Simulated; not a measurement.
# Charge states of P_N in Ge₃N₄

P on an N site (P_N) in Ge₃N₄ (P6₃/m), in a supercell of 56 atoms. The total energies were computed with PBEsol. Formation energies are given with chemical potentials of the pure elements. For N that is the N-rich limit. Other conditions shift all charge states alike, by an amount that depends on the compounds of P too. The solid line is the lowest formation energy, dotted lines continue each charge state, and the slope is the charge.

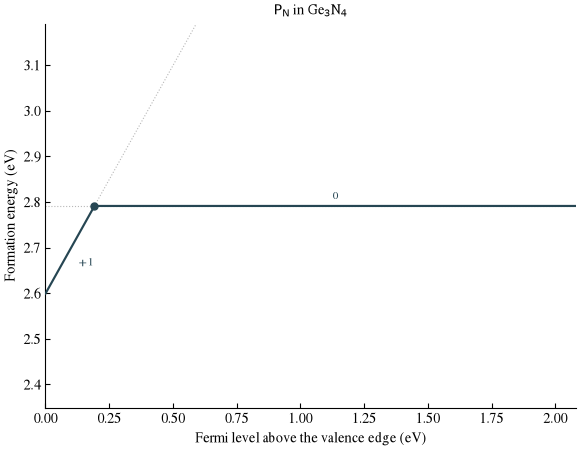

## Questions

1. Which charge state is the lowest with the Fermi level 0.4 eV above the valence edge, and what does the defect cost there?
2. Where is the level ε(+1/0)?
3. Does it act as a donor or an acceptor when the Fermi level is in the middle of the gap?

## Answers

1. 0, at 2.79 eV.
2. 0.19 eV above the valence edge, which is 1.89 eV below the conduction edge.
3. Neither: it is neutral there.

Levels within about 0.2 eV of a band edge can't be told from shallow ones in a cell of 56 atoms. Charge states from +1 to −1 were run. In charge state −1 carriers would sit in a band of the host, so it is left out. Charged states carry corrections for the periodic images and the potential's zero, of up to 0.22 eV. PBEsol gives a gap of 2.08 eV, probably less than the measured one, and it can misplace deep levels by several tenths of an eV. P is taken from the pure element. If one of its compounds is more stable under these conditions, the defect costs more, by the same amount in every charge state. The host's structure is taken as given; whether Ge₃N₄ has it at room conditions isn't tested.

Measured cost of this study's runs, whether or not they are used above, all on 4 threads of Arm Neoverse V1, shared host:

| run | level | formula | atoms | charge | k-mesh | cutoff | runs | wall time |
| --- | --- | --- | --- | --- | --- | --- | --- | --- |
| relaxation of atoms | PBEsol, spin-polarised | Ge24PN31 | 56 | -1 | 1×1×1 | 420 eV | 1 | 12 min |
| relaxation of atoms | PBEsol | Ge24PN31 | 56 | 0 | 1×1×1 | 420 eV | 1 | 92 s |
| relaxation of atoms | PBEsol, spin-polarised | Ge24PN31 | 56 | +1 | 1×1×1 | 420 eV | 1 | 4.9 min |
| relaxation of atoms | PBEsol | Ge3N4 | 28 | 0 | 1×1×2 | 420 eV | 1 | 10 s |
| SCF and bands | PBEsol | Ge3N4 | 14 | 0 | 4×4×9 | 420 eV | 2 | 88 s each |
| SCF and fields at the nuclei, from a saved state | PBEsol, spin-polarised | Ge24PN31 | 56 | -1 | 2×2×2 | 420 eV | 1 | 3 min |
| SCF, from a saved state | PBEsol | Ge24PN31 | 56 | 0 | 2×2×2 | 420 eV | 3 | 76 to 84 s each |
| SCF and fields at the nuclei, from a saved state | PBEsol, spin-polarised | Ge24PN31 | 56 | +1 | 2×2×2 | 420 eV | 1 | 2.5 min |
| SCF | PBEsol | Ge3N4 | 28 | 0 | 2×2×4 | 420 eV | 1 | 19 s |
| place-levels (post-processing) | PBEsol | Ge24PN31 | 56 | 0 | – | – | 1 | 0.38 s |

Each time is that of one step. Some steps read the files of earlier runs, which need not all be listed here.
